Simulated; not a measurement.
NiPtF₆: single-point calculation

NiPtF₆ (8 atoms in the cell), computed with DFT PBE, scalar-relativistic, plane waves, PAW; levels and slopes on a dense k mesh at the converged density, spin-polarised.

The structure derives from an entry of the Crystallography Open Database. Figures and captions count atoms from 1; the log counts them from 0 in places.

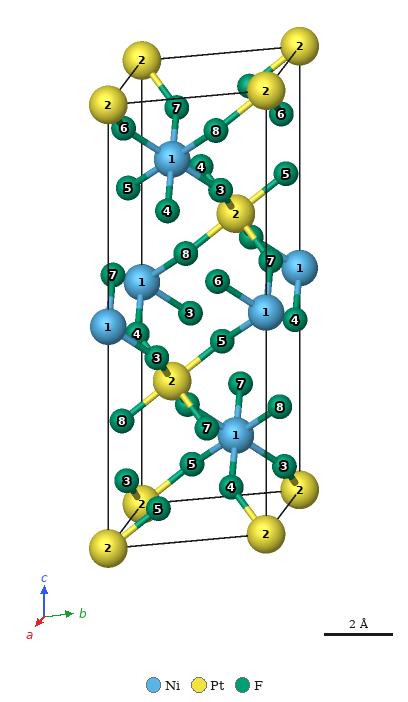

Fig. 1: The input geometry (ball-and-stick view of the cell 3 times as large as that of the calculation, set on its symmetry axes, seen slightly off an axis; atoms are numbered from 1 in the order of the input). An atom can appear more than once, as a periodic image. Near neighbours in the periodic cell (some may lie outside the picture): Ni has 6 F at 1.96 Å; Pt has 6 F at 1.90 Å; F has 1 Ni at 1.96 Å and 1 Pt at 1.90 Å.

## Input file
```yaml
crystal:
  lattice:
    - [2.465, 1.42316841, 4.56]
    - [-2.465, 1.42316841, 4.56]
    - [0.0, -2.84633683, 4.56]
  atoms:
    - { symbol: Ni, position: [0.5, 0.5, 0.5], spin: 2.0 }
    - { symbol: Pt, position: [0.0, 0.0, 0.0] }
    - { symbol: F, position: [0.373, 0.758, 0.118] }
    - { symbol: F, position: [0.758, 0.118, 0.373] }
    - { symbol: F, position: [0.118, 0.373, 0.758] }
    - { symbol: F, position: [0.627, 0.242, 0.882] }
    - { symbol: F, position: [0.242, 0.882, 0.627] }
    - { symbol: F, position: [0.882, 0.627, 0.242] }
basis:
  ecutwfc: 420
kpoints:
  mp_grid: { grid: [12, 12, 12] }
hamiltonian:
  xc: pbe
  pseudopotentials: { kind: paw }
scf:
  occupations: { method: gaussian, width: 0.05 }
output:
  forces: true
  eigenvalues: true
  eigenstates:
    nscf_kmesh: { grid: [12, 12, 12] }
    top_band: c6
    de_dk: true
    localisation: true
  stress: true
  populations: true
checkpoint:
  write: ck
  compress: false
  write_wavefunctions: false
  write_every: 100000
magnetization:
  spin_polarized: true
```

Command:
```bash
dft run input.yaml --threads 2 --pin off --max-ram 5120MiB --backend cpu --events-out ev --progress --plain --runs-dir out
```

## Output
```
Engine: dft, aarch64-unknown-linux-gnu
Pseudopotentials: kind: paw
Pseudopotential: Ni, paw, valence charge 18, recommended cutoff 420 eV (normal), Ni.paw
Pseudopotential: Pt, paw, valence charge 18, recommended cutoff 420 eV (normal), Pt.paw
Pseudopotential: F, paw, valence charge 7, recommended cutoff 420 eV (normal), F.paw
Functional definition: PBE
  parameter kappa = 0.804
  parameter beta = 0.06672455060314922
  exchange = pbe_x(kappa = kappa, mu = beta*pi^2/3)
  correlation = pbe_c(beta = beta)
Crystal: 8 atoms, lattice volume = 95.982 Å³
Basis set: ecut = 420 eV, 1857 PW (Γ), exchange–correlation on 72×72×72 points (8 copies of the dense FFT grid, shifted against one another)
Bands: 48, of which v1, the nominal top of the filled ones, is band 39 counted from 1 (38 counted from 0)
Symmetry: 6 space group operations
Space group: R-3 (ITA 148), of the structure as read, at distance tolerance 4.6e-5 Å
Magnetic group: BNS 148.17 (UNI 1247), of the structure as read, at distance tolerance 4.6e-5 Å
k-points: 294 of 1728
Non-local potential: Ni, projectors of the file, l = 0: 3, l = 1: 2, l = 2: 3, l = 3: 1
Non-local potential: Pt, projectors of the file, l = 0: 3, l = 1: 2, l = 2: 2, l = 3: 1
Non-local potential: F, projectors of the file, l = 0: 2, l = 1: 2, l = 2: 1
PAW form: soft (Blöchl's): semilocal exchange-correlation on the pseudo side does not see the compensation charge
PAW one-centre angular grid: Ni, 590 points (default); XC on 64 Gauss nodes
PAW one-centre angular grid: Pt, 590 points (default); XC on 64 Gauss nodes
PAW one-centre angular grid: F, 110 points (default); XC on 64 Gauss nodes
Initial density: superposition of atomic densities (chi_scale 0.1, normalization cell, long waves kept (reshape's long-wave potential 0.04 eV rms))
Starting moments: Σ|m| = 2 μB on 1 of 8 sites
Initial wavefunctions: pseudopotential atomic-orbital guess
Functional: x = pbe(κ = 0.804, μ = 0.2195149727645171), c = pbe(β = 0.06672455060314922)
SCF iter   1: F=—  HF=-23215.302703 eV  |F-HF|=—  |Δ(HF+E_count)|=         —  Δρ=2.64e-1 (↑9.29e-2 ↓2.64e-1)  dr2=9.88e1  dr2_m=7.82e0  M=0.046 μB ∫|m|=0.103 μB  β_m=0.30  ethr=3.10e-3  ⟨swp⟩=6.1  Hψ=112413  notcnv=0  defer=5
Mixer restart at iter 1: flushing history
preconditioner: auto → Kerker (q_TF=auto, 2.636 Å⁻¹)  [metal: Δε(μ)=0.000 eV  Ē_g=15.054 eV  σ=0.050 eV  W_gap=0.00  n_scr=26 (ndim 8)  ℏωp=29.8 eV  f_vac=0.138  D(μ)=10.16/eV (n_scr^D=138)]
spin=Collinear: Kerker preconditioning applied to the charge; magnetization (m = ρ↑ − ρ↓) channel mixes plain (no charge-response kernel on spin).
SCF iter   2: F=—  HF=-23209.853990 eV  |F-HF|=—  |Δ(HF+E_count)|=    5.45e0  Δρ=5.77e-2 (↑4.58e-2 ↓5.77e-2)  dr2=6.44e0  dr2_m=3.85e-1  M=2.000 μB ∫|m|=2.009 μB  β_m=0.31  ethr=3.10e-3  ⟨swp⟩=3.9  Hψ=74921  notcnv=0  defer=1937
preconditioner: auto → Resta (q_TF=auto, 2.636 Å⁻¹)  ε∞=4.8  [insulator: Δε(μ)=0.439 eV  Ē_g=15.394 eV  σ=0.050 eV  W_gap=1.00  n_scr=26 (ndim 8)  ℏωp=29.8 eV  f_vac=0.133  D(μ)=0.00/eV (n_scr^D=0)  ε∞_Penn≈4.8]
spin=Collinear: Resta preconditioning applied to the charge; magnetization (m = ρ↑ − ρ↓) channel mixes plain (no charge-response kernel on spin).
SCF iter   3: F=—  HF=-23208.413840 eV  |F-HF|=—  |Δ(HF+E_count)|=    1.44e0  Δρ=3.80e-2 (↑3.21e-2 ↓3.80e-2)  dr2=2.77e0  dr2_m=2.14e-1  M=2.000 μB ∫|m|=2.022 μB  β_m=0.54  ethr=3.10e-3  ⟨swp⟩=2.0  Hψ=39820  notcnv=0  defer=2556
SCF iter   4: F=—  HF=-23207.590941 eV  |F-HF|=—  |Δ(HF+E_count)|=   8.23e-1  Δρ=2.88e-2 (↑8.62e-3 ↓2.88e-2)  dr2=6.04e-1  dr2_m=1.28e-1  M=2.000 μB ∫|m|=2.063 μB  β_m=0.60  ethr=3.10e-3  ⟨swp⟩=3.5  Hψ=52599  notcnv=0  defer=2601
SCF iter   5: F=—  HF=-23207.781143 eV  |F-HF|=—  |Δ(HF+E_count)|=   1.90e-1  Δρ=2.14e-2 (↑4.69e-3 ↓2.14e-2)  dr2=3.34e-1  dr2_m=7.86e-2  M=2.000 μB ∫|m|=2.065 μB  β_m=0.79  ethr=7.74e-4  ⟨swp⟩=2.1  Hψ=38445  notcnv=0  defer=2508
SCF iter   6: F=—  HF=-23207.828733 eV  |F-HF|=—  |Δ(HF+E_count)|=   4.76e-2  Δρ=5.37e-3 (↑3.47e-3 ↓5.37e-3)  dr2=9.69e-3  dr2_m=1.39e-2  M=2.000 μB ∫|m|=2.059 μB  β_m=0.90  ethr=4.28e-4  ⟨swp⟩=2.6  Hψ=43680  notcnv=0  defer=2508
SCF iter   7: F=—  HF=-23207.830283 eV  |F-HF|=—  |Δ(HF+E_count)|=   1.55e-3  Δρ=1.38e-3 (↑1.36e-3 ↓1.38e-3)  dr2=4.81e-3  dr2_m=2.51e-5  M=2.000 μB ∫|m|=2.066 μB  β_m=0.83  ethr=1.24e-5  ⟨swp⟩=2.0  Hψ=48573  notcnv=0  defer=2511
SCF iter   8: F=—  HF=-23207.828075 eV  |F-HF|=—  |Δ(HF+E_count)|=   2.21e-3  Δρ=7.96e-4 (↑4.43e-4 ↓7.96e-4)  dr2=3.16e-4  dr2_m=2.94e-4  M=2.000 μB ∫|m|=2.066 μB  β_m=0.89  ethr=6.17e-6  ⟨swp⟩=2.0  Hψ=51894  notcnv=0  defer=2511
SCF iter   9: F=—  HF=-23207.828118 eV  |F-HF|=—  |Δ(HF+E_count)|=   4.22e-5  Δρ=1.80e-4 (↑5.89e-5 ↓1.80e-4)  dr2=1.81e-5  dr2_m=1.05e-5  M=2.000 μB ∫|m|=2.067 μB  β_m=0.94  ethr=4.05e-7  ⟨swp⟩=2.1  Hψ=35705  notcnv=0  defer=2511
SCF iter  10: F=—  HF=-23207.828115 eV  |F-HF|=—  |Δ(HF+E_count)|=   2.75e-6  Δρ=2.32e-5 (↑1.94e-5 ↓2.32e-5)  dr2=6.39e-7  dr2_m=9.35e-8  M=2.000 μB ∫|m|=2.067 μB  β_m=0.97  ethr=2.32e-8  ⟨swp⟩=2.0  Hψ=44915  notcnv=0  defer=2511
SCF iter  11: F=—  HF=-23207.828115 eV  |F-HF|=—  |Δ(HF+E_count)|=   1.61e-7  Δρ=7.00e-6 (↑3.17e-6 ↓7.00e-6)  dr2=5.93e-8  dr2_m=1.15e-8  M=2.000 μB ∫|m|=2.068 μB  β_m=0.99  ethr=8.19e-10  ⟨swp⟩=2.0  Hψ=48929  notcnv=0  defer=2511
SCF iter  12: F=—  HF=-23207.828115 eV  |F-HF|=—  |Δ(HF+E_count)|=   9.52e-9  Δρ=1.77e-6 (↑9.81e-7 ↓1.77e-6)  dr2=6.71e-9  dr2_m=6.21e-10  M=2.000 μB ∫|m|=2.068 μB  β_m=0.98  ethr=7.60e-11  ⟨swp⟩=2.1  Hψ=42792  notcnv=0  defer=2511
SCF iter  13: F=—  HF=-23207.828115 eV  |F-HF|=—  |Δ(HF+E_count)|=   1.14e-9  Δρ=4.98e-7 (↑3.44e-7 ↓4.98e-7)  dr2=6.40e-10  dr2_m=1.59e-11  M=2.000 μB ∫|m|=2.068 μB  β_m=0.97  ethr=8.61e-12  ⟨swp⟩=2.1  Hψ=42124  notcnv=0  defer=2511
SCF iter  14: F=—  HF=-23207.828115 eV  |F-HF|=—  |Δ(HF+E_count)|=  2.18e-11  Δρ=1.60e-7 (↑1.34e-7 ↓1.60e-7)  dr2=7.35e-11  dr2_m=4.05e-12  M=2.000 μB ∫|m|=2.068 μB  β_m=0.98  ethr=1.00e-12  ⟨swp⟩=2.4  Hψ=43586  notcnv=0  defer=2511
SCF iter  15: F=—  HF=-23207.828115 eV  |F-HF|=—  |Δ(HF+E_count)|=  7.28e-12  Δρ=4.65e-8 (↑4.65e-8 ↓3.33e-8)  dr2=7.55e-12  dr2_m=1.50e-13  M=2.000 μB ∫|m|=2.068 μB  β_m=0.99  ethr=1.00e-12  ⟨swp⟩=1.0  Hψ=28224  notcnv=0  defer=2511
SCF iter  16: F=-23207.828115 eV  HF=-23207.828115 eV  |F-HF|=1.09e-11  |Δ(HF+E_count)|=  1.46e-11  Δρ=6.41e-8 (↑3.79e-8 ↓6.41e-8)  dr2=6.68e-12  dr2_m=2.19e-13  M=2.000 μB ∫|m|=2.068 μB  ethr=1.00e-12  ⟨swp⟩=11.8  Hψ=146577  notcnv=0
SCF 1 converged in 16 iterations: F = -23207.828115 eV  dr2 = 6.68e-12
  greatest PAW one-centre occupation: 1.002 electrons in one spin orbital (limit 2), on the Ni atom at site 0 (counted from 0), in its partial waves of l = 1
```

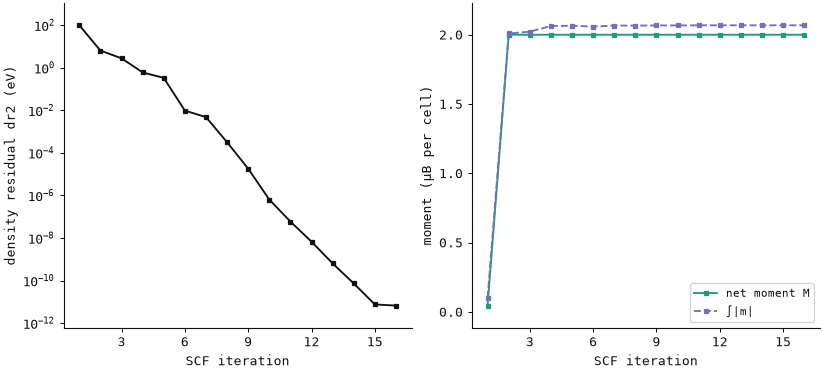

Fig. 2: Convergence of the self-consistent field: density residual dr2 and magnetic moment against the SCF iteration. The residual falls at every step. The net moment goes from 0.0 to 2.0 μB per cell.

```
NSCF: frozen V_eff on 294 k-points
SCF converged after 16 iterations
Magnetization: 2.0000 μB (40.0000 up, 38.0000 down)
Absolute magnetization: 2.0678 μB (∫|ρ↑−ρ↓|, with the PAW one-centre terms)
Spin contamination: 0.0075 ħ² per cell (⟨S²⟩ above its minimum at these occupations)
Per-site moments (μB) at R_I (Å): [(1.5936365514235846, 0.8076017615015799), (0.05500556924564505, 0.7837211592868252), (0.043490864350766226, 0.7837211592868254), (0.043490864350766295, 0.7837211592868253), (0.04349086435076641, 0.7837211592868253), (0.04349086435076628, 0.7837211592868253), (0.043490864350766247, 0.7837211592868252), (0.043490864350766496, 0.7837211592868253)]
Free energy (F): -23207.828115 eV
Harris-Foulkes:  -23207.828115 eV  (|F-HF|=1.09e-11)
Internal energy: -23207.828115 eV  (E = F + TS)
E sigma→0 (E₀):  -23207.828115 eV
Fermi energy:    6.876533 eV
--- Per-component energies (eV) ---
  E_band       = -1104.206919
  E_kinetic    = 2147.756173
  E_local      = -11163.234814  (includes V_loc(G=0)·N_el)
  E_nonlocal   = 1286.950842
  E_hartree    = 4426.533469
  E_xc         = -818.118547
  E_vxc        = -1016.300372  (∫ρ·V_xc dr)
  E_paw        = -12289.659939  (= ΣΔE_a)
  E_vpaw       = -1212.458440  (= ΣTr[D̂ρ^β])
  E_aug_tail   = 0.012629  (compensation charges beyond the density's cutoff)
  E_ewald      = -6798.067928
  E_smearing   = -0.000000  (= −TS)
  E_closure    = -0.000000  (closes the sum)
  Σ components = -23207.828115   (vs F -23207.828115, Δ=0.00e0)
--- Forces (eV/Å), atoms counted from 1 ---
  atom   1  Ni    -0.00000000     0.00000000    -0.00000000
  atom   2  Pt     0.00000000     0.00000000     0.00000000
  atom   3  F      1.21392100     0.24896537     0.68914641
  atom   4  F     -0.39135016    -1.17576911     0.68914641
  atom   5  F     -0.82257083     0.92680374     0.68914641
  atom   6  F     -1.21392100    -0.24896537    -0.68914641
  atom   7  F      0.39135016     1.17576911    -0.68914641
  atom   8  F      0.82257083    -0.92680374    -0.68914641
  max |Σ_I F_I| component: 2.22e-16 eV/Å
--- Stress (GPa, compression-positive) ---
       15.124363       0.000000       0.000000
       -0.000000      15.124363       0.000000
       -0.000000       0.000000      14.304289
  P = ⅓ Tr σ = 14.8510 GPa (148.510 kbar)
--- Band table (eV; the first three rows and the last of 588) ---
  k-point 0 ↑: bands = ["-97.8416", "-93.4963", "-58.2366", "-58.2159", "-58.2159", "-47.7769", "-47.6918", "-47.6918", "-17.7684", "-17.0648", "-17.0648", "-16.8357", "-16.7152", "-16.7152", "-1.8957", "-1.8957", "-1.8019", "-0.5113", "-0.4131", "-0.4131", "0.2518", "0.2518", "0.5209", "2.0297", "2.2093", "2.5504", "2.5504", "2.7794", "2.7794", "2.8032", "2.9654", "2.9654", "3.9406", "3.9406", "4.3694", "4.7438", "4.7438", "5.7737", "5.9689", "5.9689", "9.2611", "9.2611", "10.9825", "17.2913", "18.0618", "18.7415", "18.8764", "18.8764"]
  k-point 1 ↑: bands = ["-97.8416", "-93.4963", "-58.2366", "-58.2159", "-58.2159", "-47.7769", "-47.6918", "-47.6918", "-17.7531", "-17.0682", "-17.0656", "-16.8337", "-16.7297", "-16.7165", "-1.8848", "-1.8814", "-1.7749", "-0.4964", "-0.4139", "-0.3962", "0.2176", "0.2533", "0.4946", "2.0123", "2.2017", "2.4723", "2.5367", "2.7001", "2.7954", "2.8431", "2.9245", "2.9288", "3.9968", "4.0278", "4.4183", "4.7754", "4.7849", "5.7572", "5.9428", "5.9512", "9.2223", "9.2297", "11.0985", "17.3381", "17.8982", "18.5616", "18.7114", "18.8961"]
  k-point 2 ↑: bands = ["-97.8416", "-93.4963", "-58.2366", "-58.2159", "-58.2159", "-47.7769", "-47.6918", "-47.6918", "-17.7083", "-17.0773", "-17.0678", "-16.8341", "-16.7668", "-16.7201", "-1.8562", "-1.8418", "-1.6953", "-0.4665", "-0.4037", "-0.3349", "0.1257", "0.2446", "0.4271", "1.9446", "2.1344", "2.2514", "2.5138", "2.6427", "2.7403", "2.8262", "2.8794", "2.9516", "4.1398", "4.2285", "4.5400", "4.8661", "4.8956", "5.7063", "5.8685", "5.9002", "9.1110", "9.1435", "11.4326", "17.2305", "17.6411", "18.1761", "18.5593", "18.9768"]
  k-point 293 ↓: bands = ["-95.7245", "-93.4515", "-56.1659", "-56.1659", "-56.1462", "-47.7244", "-47.6364", "-47.6364", "-17.3899", "-17.0882", "-16.9743", "-16.9743", "-16.6334", "-16.6334", "-1.7082", "-1.7082", "-0.9318", "-0.2432", "0.0391", "0.1391", "0.1391", "0.3904", "0.3904", "1.3965", "1.6879", "1.6879", "2.3799", "2.5214", "2.9303", "2.9303", "3.0040", "3.0040", "5.4347", "5.4784", "5.4784", "5.9564", "5.9915", "5.9915", "8.0691", "8.0691", "8.7108", "8.7108", "13.5100", "13.9556", "18.5079", "18.9588", "19.5712", "19.5712"]
--- Löwdin populations: 8 sites ---
  site symbol       q [e]    m [muB]
     0     Ni     16.6654     1.6001
     1     Pt     16.1180     0.0654
     2      F      7.4857     0.0548
     3      F      7.4857     0.0548
     4      F      7.4857     0.0548
     5      F      7.4857     0.0548
     6      F      7.4857     0.0548
     7      F      7.4857     0.0548
  spilling = 0.003873 (of n_electrons = 78.000000)
--- Fermi surface from the table of eigenstates not read: on its mesh, or on one of the eight of every second point, the electrons fill whole bands (an insulator's do; a metal wants a denser output.eigenstates.nscf_kmesh) ---
```

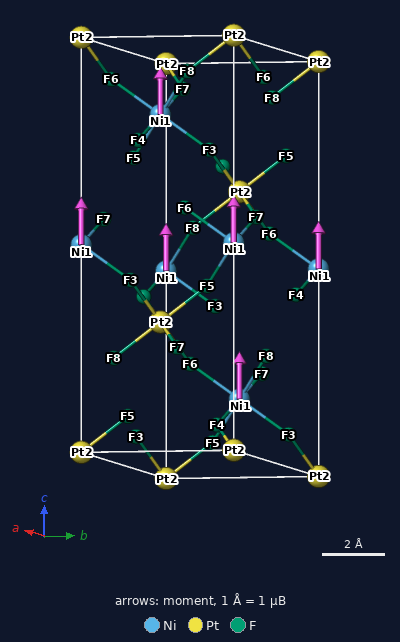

Fig. 3: Magnetic moments of the sites as pink arrows (ball-and-stick view of the cell 3 times as large as that of the calculation, set on its symmetry axes, seen at an oblique angle; atoms are numbered from 1 in the order of the input); small moments hardly show. The run is collinear, so the axis drawn is arbitrary. Site moments: Ni1 (1.59 μB); Pt2 (0.06 μB). They are counted near the atoms and needn't add up to the moment of the cell.

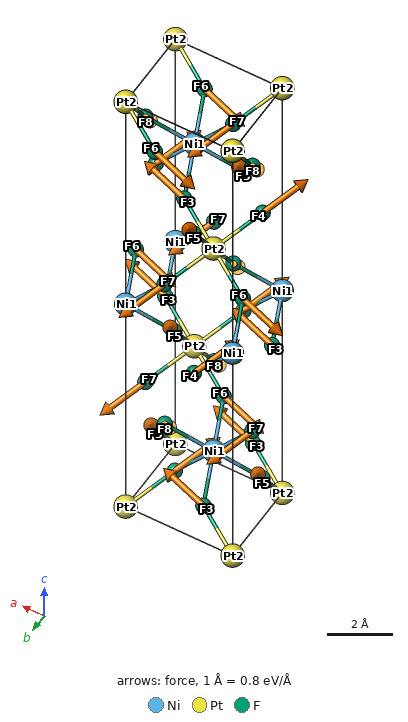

Fig. 4: Forces on the atoms as orange arrows (ball-and-stick view of the cell 3 times as large as that of the calculation, set on its symmetry axes, seen at an oblique angle; atoms are numbered from 1 in the order of the input). The largest act on all 6 F atoms (1.42 eV/Å). The geometry is not a stationary point of this energy.

## Key numbers

| quantity | value |
| --- | --- |
| outcome | converged |
| space group (tolerance 0.01 Å) | R-3 (148) |
| electrons treated | 78 |
| free energy | −23207.8281 eV |
| Fermi energy | 6.877 eV |
| gap on the k-point mesh | 1.13 eV |
| net moment of the cell | 2.00 μB |
| integrated absolute moment | 2.07 μB |
| pressure | 14.85 GPa |
| largest force (length of the vector) | 1.418 eV/Å |
| hardware | 2 threads of Arm Neoverse N1, 112 GiB of memory available, shared host |
| wall time | 6.5 min (CPU time 13 min) |
| peak memory | 1.7 GiB |

Semilocal DFT without U tends to delocalise the d electrons of such compounds and to underestimate the gap. Spin–orbit coupling is left out, which matters for Pt. The cell is under a pressure of 14.9 GPa at this level, so it is not at its equilibrium volume.
